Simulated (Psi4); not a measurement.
**BLYP/cc-pVTZ run of NF3 (nitrogen trifluoride)**

Aim: the vertical ionisation energy of NF3 (nitrogen trifluoride) at BLYP/cc-pVTZ, from 2 runs. 

Program for the calculation: Psi4 1.11.

**Experimental background.**

From NIST CCCBDB, for the gas: dipole moment 0.23 D.

How close the calculation comes is told below.

## 1. The molecule

The species is NF3 (4 atoms), meant as a singlet with charge 0. As SMILES, `FN(F)F`. The coordinates come from a PBE0-D4/def2-TZVP relaxation.

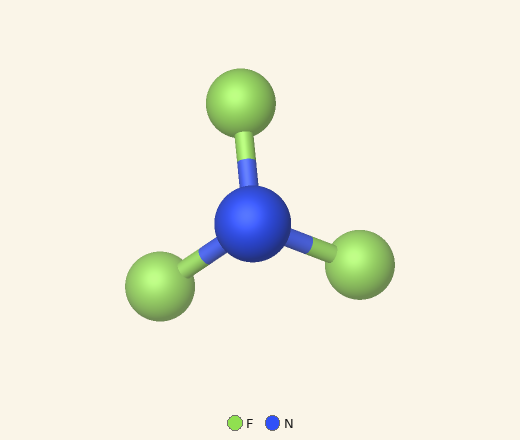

The structure, seen from a chosen angle (fluorine green, nitrogen blue).

## 2. Energy and gradient at BLYP/cc-pVTZ

Contents of calc.in:

```
memory 2.2 GB

molecule m {
  F      0.614010     0.000340     1.066930
  N      0.353420    -0.074150    -0.266250
  F     -0.636280    -1.006490    -0.312240
  F     -0.331150     1.080310    -0.488440
  symmetry c1
  no_reorient
  no_com
}

set reference rks
set puream true
set e_convergence 1e-09
set d_convergence 1e-08
set scf_type pk
set dft_radial_points 99
set dft_spherical_points 590

e_tot, wfn = gradient('blyp/cc-pVTZ', return_wfn=True)
```

Command:

```console
$ psi4 calc.in calc.out -n 1
```

calc.out:

```text
[...]
  Running in c1 symmetry.
[...]
  Nuclear repulsion =  134.276059580442933
[...]
  Multiplicity = 1
[...]
  Nalpha       = 17
  Nbeta        = 17
[...]
    Number of basis functions: 120
[...]
   @RKS iter   1:  -354.14830397328637   -1.24772e-01   4.17367e-03 DIIS/ADIIS
[...]
   @RKS iter  10:  -354.20985518357526   -1.18234e-11   4.20291e-09 DIIS
[...]
    Orbital Energies [Eh]
    ---------------------
    Doubly Occupied:
       1A    -24.353031     2A    -24.353028     3A    -24.353022
       4A    -14.285765     5A     -1.270811     6A     -1.140238
       7A     -1.140230     8A     -0.743424     9A     -0.574178
      10A     -0.574175    11A     -0.515837    12A     -0.427323
      13A     -0.427319    14A     -0.383080    15A     -0.383078
      16A     -0.366277    17A     -0.297204
[...]
  @RKS Final Energy:  -354.20985518357526
   => Energetics <=
    Nuclear Repulsion Energy =            134.2760595804429329
    One-Electron Energy =                -758.4204839020740110
    Two-Electron Energy =                 308.0633105024339784
    DFT Exchange-Correlation Energy =     -38.1287413643781719
    Empirical Dispersion Energy =           0.0000000000000000
    VV10 Nonlocal Energy =                  0.0000000000000000
    Total Energy =                       -354.2098551835752573
[...]
 Multipole Moments:
 ------------------------------------------------------------------------------------
     Multipole            Electronic (a.u.)      Nuclear  (a.u.)        Total (a.u.)
 ------------------------------------------------------------------------------------
 L = 1.  Multiply by 2.5417464519 to convert [e a0] to [Debye]
 Dipole X            :          1.3498498           -1.3357340            0.0141158
 Dipole Y            :         -0.2833253            0.2804165           -0.0029088
 Dipole Z            :         -1.0169015            1.0062792           -0.0106223
 Magnitude           :                                                    0.0179039
[...]
  -Total Gradient:
     Atom            X                  Y                   Z
    ------   -----------------  -----------------  -----------------
       1       -0.010074635431    -0.001738939720    -0.038050143608
       2       -0.035249364810     0.007404443132     0.026559470580
       3        0.027209119442     0.028304537053     0.003102177918
       4        0.018128266450    -0.033975529658     0.008360445460
[...]
```

Run time: 23 s. Hardware: 1 thread of Intel Xeon 6975P-C (Granite Rapids), shared host; peak memory 0.76 GiB.

## 3. The doublet cation, same level

Contents of calc.py:

```python
import psi4

psi4.set_memory('2200 MB')
psi4.set_num_threads(1)
psi4.set_output_file('f3n.out', False)

m = psi4.geometry("""
1 2
F      0.614010     0.000340     1.066930
N      0.353420    -0.074150    -0.266250
F     -0.636280    -1.006490    -0.312240
F     -0.331150     1.080310    -0.488440
symmetry c1
no_reorient
no_com
""")

psi4.set_options({
    'reference': 'uks',
    'puream': True,
    'e_convergence': 1e-09,
    'd_convergence': 1e-08,
    'scf_type': 'pk',
    'dft_radial_points': 99,
    'dft_spherical_points': 590,
    'maxiter': 100,
})

E, wfn = psi4.gradient("blyp/cc-pVTZ", return_wfn=True)
print('gradient / Eh bohr^-1')
print(E.np.round(6))
print(f'energy = {wfn.energy():.10f} Eh')
```

Command:

```console
$ python calc.py
```

f3n.out:

```text
[...]
  Running in c1 symmetry.
[...]
  Nuclear repulsion =  134.276059580442933
[...]
  Multiplicity = 2
[...]
  Nalpha       = 17
  Nbeta        = 16
[...]
    Number of basis functions: 120
[...]
   @UKS iter   1:  -353.66114660449955    3.62385e-01   4.18975e-03 ADIIS/DIIS
[...]
   @UKS iter  13:  -353.74176824461262   -1.25056e-12   3.01974e-09 DIIS
[...]
   @S^2 Observed:                7.526894672E-01
[...]
    Orbital Energies [Eh]
    ---------------------
    Alpha Occupied:
       1A    -24.725508     2A    -24.725506     3A    -24.725502
       4A    -14.707943     5A     -1.627579     6A     -1.493054
       7A     -1.493047     8A     -1.101359     9A     -0.926624
      10A     -0.926621    11A     -0.887196    12A     -0.768632
      13A     -0.768629    14A     -0.724100    15A     -0.724098
      16A     -0.703451    17A     -0.690579
    Alpha Virtual:
      18A     -0.391368    19A     -0.391358    20A     -0.368037
      21A      0.069912    22A      0.069913    23A      0.079329
      24A      0.123484    25A      0.338861    26A      0.338861
[...]
  @UKS Final Energy:  -353.74176824461262
   => Energetics <=
    Nuclear Repulsion Energy =            134.2760595804429329
    One-Electron Energy =                -746.4469211943192022
    Two-Electron Energy =                 296.0727937530562031
    DFT Exchange-Correlation Energy =     -37.6437003837925843
    Empirical Dispersion Energy =           0.0000000000000000
    VV10 Nonlocal Energy =                  0.0000000000000000
    Total Energy =                       -353.7417682446126150
[...]
 Multipole Moments:
 ------------------------------------------------------------------------------------
     Multipole            Electronic (a.u.)      Nuclear  (a.u.)        Total (a.u.)
 ------------------------------------------------------------------------------------
 L = 1.  Multiply by 2.5417464519 to convert [e a0] to [Debye]
 Dipole X            :          1.5441696           -1.3357340            0.2084356
 Dipole Y            :         -0.3241174            0.2804165           -0.0437009
 Dipole Z            :         -1.1632944            1.0062792           -0.1570152
 Magnitude           :                                                    0.2645921
[...]
  -Total Gradient:
     Atom            X                  Y                   Z
    ------   -----------------  -----------------  -----------------
       1       -0.039321205268     0.006620766221     0.010296439416
       2        0.090259269147    -0.018933451282    -0.067994697809
       3       -0.023545581748     0.019344145480     0.027721101407
       4       -0.027378991196    -0.007036235742     0.029949299208
[...]
```

The script printed:

```text
gradient / Eh bohr^-1
[[-0.039321  0.006621  0.010296]
 [ 0.090259 -0.018933 -0.067995]
 [-0.023546  0.019344  0.027721]
 [-0.027379 -0.007036  0.029949]]
energy = -353.7417682446 Eh
```

Wall time 28 s (1 thread of Intel Xeon 6975P-C (Granite Rapids), shared host); peak memory 0.75 GiB.

## 4. What came out

At BLYP/cc-pVTZ:

| quantity | value |
| --- | --- |
| singlet NF3: total energy | -354.20986 Eh |
| singlet NF3: dipole moment | 0.05 D |
| singlet NF3: HOMO energy | -8.09 eV |
| singlet NF3: LUMO energy | -0.44 eV |
| singlet NF3: HOMO–LUMO gap | 7.65 eV |
| singlet NF3: largest force on an atom | 2.301 eV/Å |
| doublet cation: total energy | -353.74177 Eh |
| doublet cation: HOMO energy (highest over α and β) | -18.79 eV |
| doublet cation: LUMO energy (lowest over α and β) | -17.36 eV |
| doublet cation: ⟨S²⟩ | 0.753 |
| doublet cation: largest force on an atom | 5.892 eV/Å |
| vertical ionisation energy (to the doublet cation) | 12.737 eV |

Removing an electron at fixed nuclei costs 12.74 eV (294 kcal/mol). The largest force (singlet NF3) is 2.30 eV/Å: the shape isn't a stationary point for this species at this level. −ε(HOMO) before ionisation, 8.09 eV, is 4.65 eV below this ionisation energy. At BLYP/cc-pVTZ: The measured dipole moment is 0.23 D (NIST CCCBDB); the computed value is 0.18 D (80 %) too low.
